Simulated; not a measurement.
# In: relaxing cell and atoms and phonons

The task, for In: 2 runs in a chain (relaxing cell and atoms and phonons).

Method: DFT PBEsol, scalar-relativistic, plane waves, PAW.

## 1. The starting structure

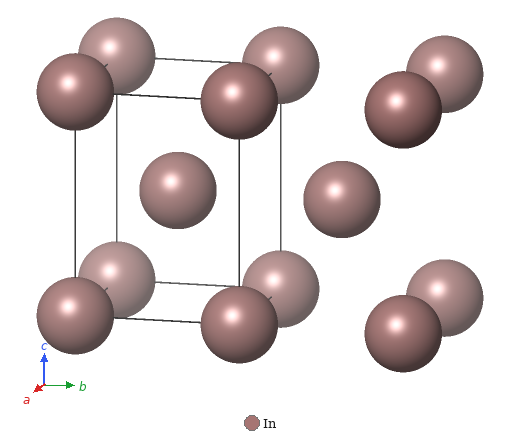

The starting structure, seen slightly off an axis (indium brown). 1×2×1 cells are drawn. Atoms on the faces are drawn again on the opposite ones. The cell drawn here is the conventional one.

As a file:

```xyz
1
Lattice="-1.6947 1.6947 2.2974 1.6947 -1.6947 2.2974 1.6947 1.6947 -2.2974" Properties=species:S:1:pos:R:3 pbc="T T T"
In    0.0000    0.0000    0.0000
```

The structure rests on an entry of the Materials Project (structure only); cell or positions may have been set otherwise for this series.

## 2. Relaxing cell and atoms: In, no spin

Contents of input.yaml:

```yaml
crystal:
  lattice:
    - [-1.6947072674, 1.6947072674, 2.2973723912]
    - [1.6947072674, -1.6947072674, 2.2973723912]
    - [1.6947072674, 1.6947072674, -2.2973723912]
  atoms:
    - { symbol: In, position: [0.0, 0.0, 0.0] }
scf:
  occupations: { method: gaussian, width: 0.2 }
output:
  forces: true
  stress: true
  eigenvalues: true
  write_density: true
  write_potential: true
  elf: true
  volumetric_format: npy
kpoints:
  mp_grid: { grid: [38, 38, 38] }
hamiltonian:
  xc: pbesol
relax:
  f_tol: 0.003
  max_steps: 60
  cell: { stress_tol: 0.01 }
```

Started as:

```bash
dft run input.yaml --threads 16 --pin off --max-ram 61440MiB --backend cpu --events-out ev --progress --plain --runs-dir out
```

What it wrote:

```text
Warning: RAYON_NUM_THREADS=16 ignored (pool sized by the plan → 16); use --threads N
Engine: dft, x86_64-unknown-linux-gnu
Pseudopotentials: kind: paw
Pseudopotential: In, paw, valence charge 13, recommended cutoff 420 eV (normal), In.paw
Functional definition: PBEsol
  exchange = pbesol_x
  correlation = pbesol_c
Crystal: 1 atoms, lattice volume = 26.393 Å³
Basis set: ecut = 420 eV, 535 PW (Γ), exchange–correlation on 48×48×48 points (8 copies of the dense FFT grid, shifted against one another)
Bands: 11, of which v1, the nominal top of the filled ones, is band 7 counted from 1 (6 counted from 0)
Symmetry: 16 space group operations
Space group: I4/mmm (ITA 139), of the structure as read, at distance tolerance 3.0e-5 Å
k-points: 3910 of 54872
Non-local potential: In, projectors of the file, l = 0: 2, l = 1: 2, l = 2: 2, l = 3: 2
PAW form: soft (Blöchl's): semilocal exchange-correlation on the pseudo side does not see the compensation charge
PAW frozen core: In, regenerated for the run's functional, and the local potential with it (the file was generated under x = pbe(κ = 0.804, μ = 0.2195149727645171), c = pbe(β = 0.06672455060314922))
PAW one-centre angular grid: In, 590 points (default); XC on 64 Gauss nodes
Initial density: superposition of atomic densities (neutral atoms: chi_scale 0, normalization atom), corrected by the library's trained network
Initial wavefunctions: pseudopotential atomic-orbital guess
Functional: x = pbesol(κ = 0.804, μ = 0.12345679012345678), c = pbesol(β = 0.046)
SCF iter   1: F=—  HF=-5525.410559 eV  |F-HF|=—  |Δ(HF+E_count)|=         —  Δρ=3.02e-3  dr2=2.41e-3  ethr=1.77e-3  ⟨swp⟩=5.0  Hψ=234411  notcnv=0
preconditioner: auto → none  [metal: Δε(μ)=0.003 eV  Ē_g=19.529 eV  σ=0.200 eV  W_gap=0.01  n_scr=8 (ndim 8)  ℏωp=26.1 eV  f_vac=0.000  D(μ)=0.45/eV (n_scr^D=0)  sad-step TF]
SCF iter   2: F=—  HF=-5525.408750 eV  |F-HF|=—  |Δ(HF+E_count)|=   1.81e-3  Δρ=1.20e-3  dr2=5.00e-4  ethr=1.86e-5  ⟨swp⟩=2.0  Hψ=85197  notcnv=0  defer=1
SCF iter   3: F=—  HF=-5525.408549 eV  |F-HF|=—  |Δ(HF+E_count)|=   2.01e-4  Δρ=3.62e-4  dr2=1.69e-5  ethr=3.85e-6  ⟨swp⟩=2.0  Hψ=66692  notcnv=0  defer=4
SCF iter   4: F=—  HF=-5525.408545 eV  |F-HF|=—  |Δ(HF+E_count)|=   4.46e-6  Δρ=8.33e-5  dr2=1.37e-6  ethr=1.30e-7  ⟨swp⟩=2.0  Hψ=63189  notcnv=0  defer=1
iter 5 did not close the SCF: its close was put off for the readings that it lacked (scf_convergence_deferred on its scf_iter line)
SCF iter   5: F=-5525.408544 eV  HF=-5525.408544 eV  |F-HF|=1.94e-8  |Δ(HF+E_count)|=   7.02e-7  Δρ=8.99e-6  dr2=1.99e-8  ethr=1.05e-8  ⟨swp⟩=2.1  Hψ=64676  notcnv=0  defer=3
SCF iter   6: F=-5525.408544 eV  HF=-5525.408544 eV  |F-HF|=1.82e-12  |Δ(HF+E_count)|=   7.89e-9  Δρ=1.01e-6  dr2=1.39e-10  ethr=1.53e-10  ⟨swp⟩=7.1  Hψ=273719  notcnv=0
SCF 1 converged in 6 iterations: F = -5525.408544 eV  dr2 = 1.39e-10
relax step   1: F+E_penalty+E_count = -5525.40854420 eV  Δ(F+E_penalty+E_count) = +0.000e0 eV  max|allowed force component| = 0.000e0 eV/Å  Δτ_max = 0.0000 Å  P = -1.294 GPa  Ω = 26.393 Å³  (6 SCF iters, dr2 threshold 1.00e-7 eV, accepted)
Crystal: 1 atoms, lattice volume = 25.656 Å³
Basis set: ecut = 420 eV, 515 PW (Γ), exchange–correlation on 48×48×48 points (8 copies of the dense FFT grid, shifted against one another)
Initial density: handed on by an earlier stage of this run
Initial wavefunctions: those handed on with the density
iter 1 solved again at ethr=1.01e-6 eV; its pass at ethr=3.10e-3 eV (dr2=1.31e-4 eV) is discarded
SCF iter   1: F=—  HF=-5525.412144 eV  |F-HF|=—  |Δ(HF+E_count)|=         —  Δρ=6.34e-4  dr2=1.36e-4  ethr=1.01e-6  ⟨swp⟩=1.9  Hψ=363253  notcnv=0
preconditioner: auto → none  [metal: Δε(μ)=0.004 eV  Ē_g=19.754 eV  σ=0.200 eV  W_gap=0.01  n_scr=8 (ndim 8)  ℏωp=26.4 eV  f_vac=0.000  D(μ)=0.44/eV (n_scr^D=0)]
SCF iter   2: F=—  HF=-5525.412095 eV  |F-HF|=—  |Δ(HF+E_count)|=   4.95e-5  Δρ=3.32e-4  dr2=1.42e-5  ethr=1.01e-6  ⟨swp⟩=2.8  Hψ=73547  notcnv=0
SCF iter   3: F=—  HF=-5525.412093 eV  |F-HF|=—  |Δ(HF+E_count)|=   1.66e-6  Δρ=1.04e-4  dr2=1.70e-6  ethr=1.09e-7  ⟨swp⟩=1.0  Hψ=43010  notcnv=0
SCF iter   4: F=-5525.412093 eV  HF=-5525.412093 eV  |F-HF|=5.68e-10  |Δ(HF+E_count)|=   1.04e-7  Δρ=3.75e-6  dr2=2.90e-9  ethr=7.69e-10  ⟨swp⟩=7.9  Hψ=305518  notcnv=0
SCF 2 converged in 4 iterations: F = -5525.412093 eV  dr2 = 2.90e-9
relax step   2: F+E_penalty+E_count = -5525.41209316 eV  Δ(F+E_penalty+E_count) = -3.549e-3 eV  max|allowed force component| = 0.000e0 eV/Å  Δτ_max = 0.0000 Å  P = -0.141 GPa  Ω = 25.656 Å³  energy of the carried Pulay correction = +1.730e-4 eV  (4 SCF iters, dr2 threshold 1.00e-7 eV, accepted)
Crystal: 1 atoms, lattice volume = 25.569 Å³
iter 1 solved again at ethr=1.16e-8 eV; its pass at ethr=3.10e-3 eV (dr2=1.51e-6 eV) is discarded
SCF iter   1: F=—  HF=-5525.412152 eV  |F-HF|=—  |Δ(HF+E_count)|=         —  Δρ=7.78e-5  dr2=2.00e-6  ethr=1.16e-8  ⟨swp⟩=3.4  Hψ=356854  notcnv=0
preconditioner: auto → none  [metal: Δε(μ)=0.003 eV  Ē_g=19.788 eV  σ=0.200 eV  W_gap=0.01  n_scr=8 (ndim 8)  ℏωp=26.5 eV  f_vac=0.000  D(μ)=0.44/eV (n_scr^D=0)]
SCF iter   2: F=—  HF=-5525.412151 eV  |F-HF|=—  |Δ(HF+E_count)|=   7.00e-7  Δρ=4.11e-5  dr2=2.20e-7  ethr=1.16e-8  ⟨swp⟩=2.0  Hψ=67171  notcnv=0
SCF iter   3: F=-5525.412151 eV  HF=-5525.412151 eV  |F-HF|=8.65e-10  |Δ(HF+E_count)|=   1.33e-8  Δρ=1.27e-5  dr2=2.60e-8  ethr=4.46e-10  ⟨swp⟩=8.0  Hψ=257518  notcnv=0
SCF 3 converged in 3 iterations: F = -5525.412151 eV  dr2 = 2.60e-8
relax step   3: F+E_penalty+E_count = -5525.41215138 eV  Δ(F+E_penalty+E_count) = -5.823e-5 eV  max|allowed force component| = 0.000e0 eV/Å  Δτ_max = 0.0000 Å  P = +0.010 GPa  Ω = 25.569 Å³  energy of the carried Pulay correction = +1.939e-4 eV  (3 SCF iters, dr2 threshold 5.79e-8 eV, accepted)
Crystal: 1 atoms, lattice volume = 25.574 Å³
iter 1 solved again at ethr=6.33e-10 eV; its pass at ethr=3.10e-3 eV (dr2=8.23e-8 eV) is discarded
SCF iter   1: F=—  HF=-5525.412152 eV  |F-HF|=—  |Δ(HF+E_count)|=         —  Δρ=1.22e-5  dr2=2.08e-8  ethr=6.33e-10  ⟨swp⟩=3.6  Hψ=365574  notcnv=0
SCF iter   2: F=—  HF=-5525.412152 eV  |F-HF|=—  |Δ(HF+E_count)|=   1.98e-8  Δρ=5.45e-6  dr2=4.65e-9  ethr=1.60e-10  ⟨swp⟩=1.0  Hψ=43010  notcnv=0
SCF iter   3: F=-5525.412152 eV  HF=-5525.412152 eV  |F-HF|=1.76e-10  |Δ(HF+E_count)|=   1.00e-9  Δρ=1.08e-6  dr2=2.06e-10  ethr=1.70e-11  ⟨swp⟩=6.7  Hψ=180293  notcnv=0
SCF 4 converged in 3 iterations: F = -5525.412152 eV  dr2 = 2.06e-10
relax step   4: F+E_penalty+E_count = -5525.41215166 eV  Δ(F+E_penalty+E_count) = -2.778e-7 eV  max|allowed force component| = 0.000e0 eV/Å  Δτ_max = 0.0000 Å  P = +0.003 GPa  Ω = 25.574 Å³  energy of the carried Pulay correction = +1.929e-4 eV  (3 SCF iters, dr2 threshold 2.21e-9 eV, accepted)
Crystal: 1 atoms, lattice volume = 25.587 Å³
iter 1 solved again at ethr=3.56e-8 eV; its pass at ethr=3.10e-3 eV (dr2=4.62e-6 eV) is discarded
SCF iter   1: F=—  HF=-5525.412154 eV  |F-HF|=—  |Δ(HF+E_count)|=         —  Δρ=4.59e-5  dr2=3.72e-7  ethr=3.56e-8  ⟨swp⟩=3.5  Hψ=364951  notcnv=0
preconditioner: auto → none  [metal: Δε(μ)=0.003 eV  Ē_g=19.785 eV  σ=0.200 eV  W_gap=0.01  n_scr=8 (ndim 8)  ℏωp=26.5 eV  f_vac=0.000  D(μ)=0.44/eV (n_scr^D=0)]
SCF iter   2: F=—  HF=-5525.412155 eV  |F-HF|=—  |Δ(HF+E_count)|=   2.52e-7  Δρ=2.36e-5  dr2=8.25e-8  ethr=2.86e-9  ⟨swp⟩=1.9  Hψ=60599  notcnv=0
SCF iter   3: F=—  HF=-5525.412155 eV  |F-HF|=—  |Δ(HF+E_count)|=   2.52e-8  Δρ=5.19e-6  dr2=5.41e-9  ethr=6.35e-10  ⟨swp⟩=1.0  Hψ=43658  notcnv=0
SCF iter   4: F=-5525.412155 eV  HF=-5525.412155 eV  |F-HF|=1.82e-12  |Δ(HF+E_count)|=   1.63e-9  Δρ=3.30e-7  dr2=1.60e-11  ethr=8.75e-12  ⟨swp⟩=7.8  Hψ=237544  notcnv=0
SCF 5 converged in 4 iterations: F = -5525.412155 eV  dr2 = 1.60e-11
relax step   5: F+E_penalty+E_count = -5525.41215454 eV  Δ(F+E_penalty+E_count) = -2.876e-6 eV  max|allowed force component| = 0.000e0 eV/Å  Δτ_max = 0.0000 Å  P = -0.019 GPa  Ω = 25.587 Å³  energy of the carried Pulay correction = +1.895e-4 eV  (4 SCF iters, dr2 threshold 1.14e-9 eV, accepted)
Crystal: 1 atoms, lattice volume = 25.577 Å³
iter 1 solved again at ethr=5.73e-9 eV; its pass at ethr=3.10e-3 eV (dr2=7.45e-7 eV) is discarded
SCF iter   1: F=—  HF=-5525.412159 eV  |F-HF|=—  |Δ(HF+E_count)|=         —  Δρ=1.93e-5  dr2=7.19e-8  ethr=5.73e-9  ⟨swp⟩=3.4  Hψ=364938  notcnv=0
preconditioner: auto → none  [metal: Δε(μ)=0.001 eV  Ē_g=19.787 eV  σ=0.200 eV  W_gap=0.00  n_scr=8 (ndim 8)  ℏωp=26.5 eV  f_vac=0.000  D(μ)=0.44/eV (n_scr^D=0)]
SCF iter   2: F=—  HF=-5525.412159 eV  |F-HF|=—  |Δ(HF+E_count)|=   1.94e-8  Δρ=9.81e-6  dr2=1.50e-8  ethr=5.53e-10  ⟨swp⟩=2.0  Hψ=63404  notcnv=0
SCF iter   3: F=-5525.412159 eV  HF=-5525.412159 eV  |F-HF|=5.64e-10  |Δ(HF+E_count)|=   3.68e-9  Δρ=2.14e-6  dr2=9.55e-10  ethr=1.07e-11  ⟨swp⟩=5.8  Hψ=211068  notcnv=0
SCF 6 converged in 3 iterations: F = -5525.412159 eV  dr2 = 9.55e-10
relax step   6: F+E_penalty+E_count = -5525.41215893 eV  Δ(F+E_penalty+E_count) = -4.388e-6 eV  max|allowed force component| = 0.000e0 eV/Å  Δτ_max = 0.0000 Å  P = -0.001 GPa  Ω = 25.577 Å³  energy of the carried Pulay correction = +1.920e-4 eV  (3 SCF iters, dr2 threshold 1.39e-9 eV, accepted)
iter 1 solved again at ethr=6.87e-9 eV; its pass at ethr=3.10e-3 eV (dr2=8.93e-7 eV) is discarded
SCF iter   1: F=—  HF=-5525.412159 eV  |F-HF|=—  |Δ(HF+E_count)|=         —  Δρ=2.07e-5  dr2=6.83e-8  ethr=6.87e-9  ⟨swp⟩=3.4  Hψ=365080  notcnv=0
preconditioner: auto → none  [metal: Δε(μ)=0.000 eV  Ē_g=19.787 eV  σ=0.200 eV  W_gap=0.00  n_scr=8 (ndim 8)  ℏωp=26.5 eV  f_vac=0.000  D(μ)=0.44/eV (n_scr^D=0)]
SCF iter   2: F=—  HF=-5525.412159 eV  |F-HF|=—  |Δ(HF+E_count)|=   7.32e-9  Δρ=1.06e-5  dr2=1.75e-8  ethr=5.25e-10  ⟨swp⟩=1.0  Hψ=43014  notcnv=0
SCF iter   3: F=—  HF=-5525.412159 eV  |F-HF|=—  |Δ(HF+E_count)|=   5.46e-9  Δρ=3.52e-7  dr2=2.51e-11  ethr=1.34e-10  ⟨swp⟩=1.0  Hψ=43010  notcnv=0
SCF iter   4: F=—  HF=-5525.412159 eV  |F-HF|=—  |Δ(HF+E_count)|=  1.46e-11  Δρ=1.07e-7  dr2=1.86e-12  ethr=1.93e-13 (applied; sched 1.00e-12)  ⟨swp⟩=2.0  Hψ=68552  notcnv=0
SCF iter   5: F=-5525.412159 eV  HF=-5525.412159 eV  |F-HF|=1.82e-12  |Δ(HF+E_count)|=  2.73e-12  Δρ=2.60e-8  dr2=1.00e-13  ethr=1.00e-12  ⟨swp⟩=4.4  Hψ=139316  notcnv=0
SCF 7 converged in 5 iterations: F = -5525.412159 eV  dr2 = 1.00e-13
relax step   7: F+E_penalty+E_count = -5525.41215945 eV  Δ(F+E_penalty+E_count) = -5.250e-7 eV  max|allowed force component| = 0.000e0 eV/Å  Δτ_max = 0.0000 Å  P = +0.000 GPa  Ω = 25.577 Å³  energy of the carried Pulay correction = +1.920e-4 eV  (5 SCF iters, accepted)
Initial wavefunctions: pseudopotential atomic-orbital guess (no wavefunctions were taken with the density)
iter 1 solved again at ethr=4.52e-8 eV; its pass at ethr=3.10e-3 eV (dr2=5.88e-6 eV) is discarded
SCF iter   1: F=—  HF=-5525.411965 eV  |F-HF|=—  |Δ(HF+E_count)|=         —  Δρ=5.68e-5  dr2=1.52e-7  ethr=4.52e-8  ⟨swp⟩=3.8  Hψ=374085  notcnv=0
SCF iter   2: F=—  HF=-5525.411965 eV  |F-HF|=—  |Δ(HF+E_count)|=   6.19e-8  Δρ=2.50e-5  dr2=2.99e-8  ethr=1.17e-9  ⟨swp⟩=2.0  Hψ=63023  notcnv=0
SCF iter   3: F=—  HF=-5525.411965 eV  |F-HF|=—  |Δ(HF+E_count)|=   1.62e-8  Δρ=6.07e-6  dr2=1.53e-9  ethr=2.30e-10  ⟨swp⟩=2.0  Hψ=49145  notcnv=0
SCF iter   4: F=—  HF=-5525.411965 eV  |F-HF|=—  |Δ(HF+E_count)|=   1.25e-9  Δρ=6.79e-7  dr2=4.21e-11  ethr=1.18e-11  ⟨swp⟩=2.0  Hψ=64709  notcnv=0
SCF iter   5: F=-5525.411965 eV  HF=-5525.411965 eV  |F-HF|=1.82e-12  |Δ(HF+E_count)|=  2.36e-11  Δρ=2.94e-8  dr2=8.45e-14  ethr=1.00e-12  ⟨swp⟩=4.5  Hψ=185867  notcnv=0
SCF 8 converged in 5 iterations: F = -5525.411965 eV  dr2 = 8.45e-14
relax step   8: F+E_penalty+E_count = -5525.41196487 eV  Δ(F+E_penalty+E_count) = +1.946e-4 eV  max|allowed force component| = 0.000e0 eV/Å  Δτ_max = 0.0000 Å  P = +0.000 GPa  Ω = 25.577 Å³  stress off target by 8.25e-4 GPa  SCF on the basis re-selected at this cell (its energy is not comparable with the rows above)  (5 SCF iters)
basis re-selected at this cell: Δ(F+E_penalty+E_count) = +1.946e-4 eV, ΔP = -0.000 GPa vs the last step (what re-selecting the basis moved, of the pressure what is left beyond the Pulay correction that the steps carried, after the strain that the cell walked since its last selection, with what the two solves' SCF thresholds leave and, on support functions, any second-order correction that the steps lacked; it is no measure of the basis error at this ecutwfc). This SCF's stress stands 8.25e-4 GPa from its target on what of the cell is left free (relax.cell.stress_tol is 1.00e-2 GPa) and its largest allowed force component is 0.00e0 eV/Å (relax.f_tol is 3.00e-3 eV/Å): within both
SCF converged after 5 iterations
Free energy (F): -5525.411965 eV
Harris-Foulkes:  -5525.411965 eV  (|F-HF|=1.82e-12)
Internal energy: -5525.403108 eV  (E = F + TS)
E sigma→0 (E₀):  -5525.407536 eV
Entropy (-TS):   -0.008857 eV (-8.857 meV/atom)
Fermi energy:    10.416968 eV
--- Per-component energies (eV) ---
  E_band       = -20.965734
  E_kinetic    = 241.861855
  E_local      = -1061.991696  (includes V_loc(G=0)·N_el)
  E_nonlocal   = 367.380841
  E_hartree    = 415.490848
  E_xc         = -214.247420
  E_vxc        = -100.672084  (∫ρ·V_xc dr)
  E_paw        = -4081.357476  (= ΣΔE_a)
  E_vpaw       = -298.526375  (= ΣTr[D̂ρ^β])
  E_aug_tail   = 0.000025  (compensation charges beyond the density's cutoff)
  E_ewald      = -1192.775987
  E_core_change = 0.235902  (= ΣΔE_core)
  E_smearing   = -0.008857  (= −TS)
  E_closure    = 0.000000  (closes the sum)
  Σ components = -5525.411965   (vs F -5525.411965, Δ=0.00e0)
--- Forces (eV/Å), atoms counted from 1 ---
  atom   1  In    -0.00000000     0.00000000     0.00000000
  max |Σ_I F_I| component: 1.97e-31 eV/Å
--- Stress (GPa, compression-positive) ---
       -0.000291       0.000000       0.000000
        0.000000      -0.000291       0.000000
        0.000000       0.000000       0.000825
  P = ⅓ Tr σ = 0.0001 GPa (0.001 kbar)
--- Band table (eV; the first three rows and the last of 3910) ---
  k-point 0: bands = ["-4.1864", "-4.1864", "-4.1371", "-4.0108", "-3.9613", "0.6877", "21.1077", "21.2023", "21.2023", "21.9801", "24.5718"]
  k-point 1: bands = ["-4.1879", "-4.1837", "-4.1350", "-4.0115", "-3.9612", "0.7078", "20.9619", "21.0553", "21.1262", "21.8834", "24.7032"]
  k-point 2: bands = ["-4.1925", "-4.1757", "-4.1286", "-4.0142", "-3.9604", "0.7681", "20.5891", "20.6812", "20.9133", "21.6385", "25.0526"]
  k-point 3909: bands = ["-4.3938", "-4.3116", "-3.8324", "-3.7720", "-3.7720", "8.3651", "8.7694", "14.1510", "14.1510", "17.5163", "17.8101"]
--- Relaxed structure (7 steps of the walk, 7 accepted, 1 SCFs on fresh bases) ---
  F+E_penalty+E_count = -5525.41196487 eV   max|allowed force component| = 0.000e0 eV/Å   (the final SCF, on the basis selected at the relaxed cell)
  cell:  # Å, volume = 25.5769 Å³
    - [-1.6731637747197623, 1.6731637747197623, 2.2840777691052185]
    - [1.6731637747197623, -1.6731637747197623, 2.2840777691052185]
    - [1.6731637747197623, 1.6731637747197623, -2.2840777691052185]
  atoms:
    - { symbol: In, position: [0.0, 0.0, 0.0] }
```

Wall time 2.3 min (16 threads of AMD EPYC (Zen 3), shared host); peak memory 1.7 GiB.

The steps of the relaxation:

```csv
step,E - E(step 1) (eV/cell),largest force component (eV/Å),pressure (GPa),volume (Å³)
1,0.0000,0.0000,-1.29,26.39
2,-0.0035,0.0000,-0.14,25.66
3,-0.0036,0.0000,0.01,25.57
4,-0.0036,0.0000,0.00,25.57
5,-0.0036,0.0000,-0.02,25.59
6,-0.0036,0.0000,0.00,25.58
7,-0.0036,0.0000,0.00,25.58
8,-0.0034,0.0000,0.00,25.58
```

Step 1 is the start. Step 8 repeats the geometry before it on a plane-wave basis chosen anew for that cell, so its energy need not be comparable with the rows above.

Lengths and angles in the start's conventional setting:

|  | before | after | change |
| --- | --- | --- | --- |
| a (Å) | 3.389 | 3.346 | -1.3 % |
| b (Å) | 3.389 | 3.346 | -1.3 % |
| c (Å) | 4.595 | 4.568 | -0.6 % |
| volume (Å³/atom) | 26.39 | 25.58 | -3.1 % |
| shortest distance (Å) | 3.320 | 3.289 | -0.9 % |
| space group (0.01 Å) | I4/mmm | I4/mmm | same |

The run keeps the 16 symmetry operations of the start, so it could not have lowered the symmetry.

The maps below are laid out on this run's own conventional cell (a, b, c = 3.346, 3.346, 4.568 Å).

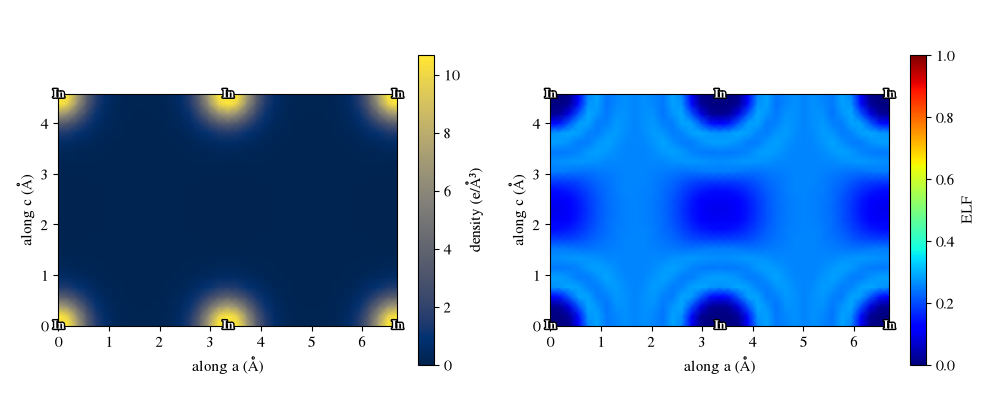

Density (left) and ELF (right) in a lattice plane of the grid's cell (edges 3.35 and 4.57 Å, at 0.000 of the third edge), which holds In. Only atoms in the plane are labelled; the density scale stops at 10.67 e/Å³. Both are smooth fields of the valence electrons: close to the nuclei they are not physical.

(Continued in part 2 of 2.)
